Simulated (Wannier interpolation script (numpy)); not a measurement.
# Mo under strain: spin Hall conductivity

Mo in the cubic space group Im3̄m, with a = 3.147 Å. PBE with spin–orbit coupling in Quantum ESPRESSO, Wannier interpolation from 6 × 6 × 6 to 144 × 144 × 144 k-points, with Fermi occupations at 300 K. σ^z_xy is the flow along x of spin along z, driven by a field along y. Values are in (ħ/e) S/cm and double in the other common unit, ħ/2e. The other runs scale all edges of this cell.

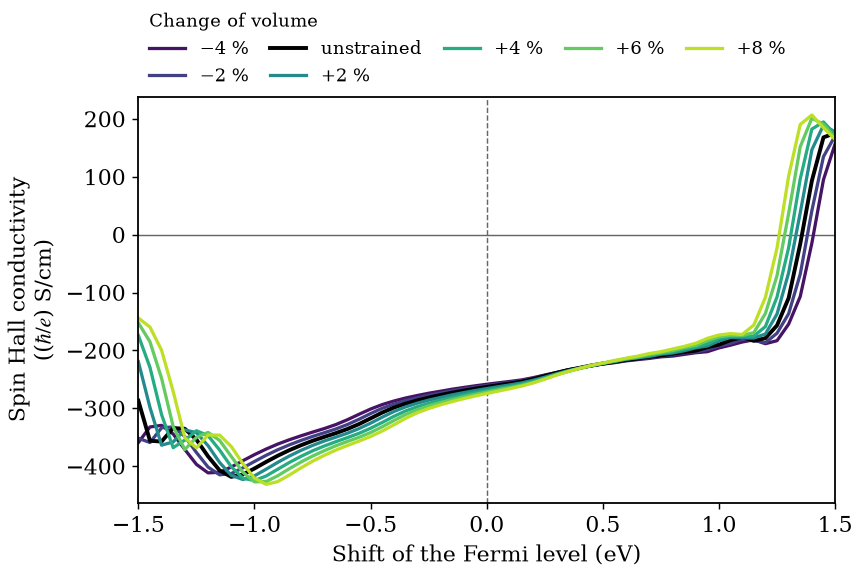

| change of volume | cell volume (Å³) | spin Hall conductivity σ^z_xy at the Fermi level ((ħ/e) S/cm) |
| --- | --- | --- |
| −4 % | 14.96 | −258 |
| −2 % | 15.27 | −261 |
| unstrained | 15.58 | −263 |
| +2 % | 15.89 | −266 |
| +4 % | 16.20 | −269 |
| +6 % | 16.52 | −272 |
| +8 % | 16.83 | −274 |

At the Fermi level the spin Hall conductivity σ^z_xy stays within −274 to −258 (ħ/e) S/cm over the series. Each curve has its own Fermi level as zero. The sums over the strained cells run over 138 × 138 × 138 or 144 × 144 × 144 points. The sum holds the intrinsic contribution only, without scattering.

Unless a measurement is named, the values are calculated.

Measured cost of this study's runs, whether or not they are used above (PBE, spin-orbit, Mo, 1 atom, cutoff 925.2 eV), on shared hosts:

| program | run | k-mesh | hardware | runs | wall time |
| --- | --- | --- | --- | --- | --- |
| Quantum ESPRESSO's pw.x | SCF | 9×9×9 | 4 MPI ranks of Arm Neoverse V2 | 7 | 6.5 to 7.1 s each |
| Quantum ESPRESSO's pw.x | states at fixed density | 6×6×6 | 4 MPI ranks of Arm Neoverse V2 | 7 | 57 to 59 s each |
| Wannier interpolation script | sums over meshes up to 144×144×144 | 6×6×6 | 4 threads of Arm Neoverse V2 | 3 | 30 to 31 s each |
| Wannier interpolation script | sums over meshes up to 138×138×138 | 6×6×6 | 4 threads of Arm Neoverse V2 | 4 | 27 to 29 s each |

Each time is that of one step. Some steps read the files of earlier runs, which need not all be listed here.
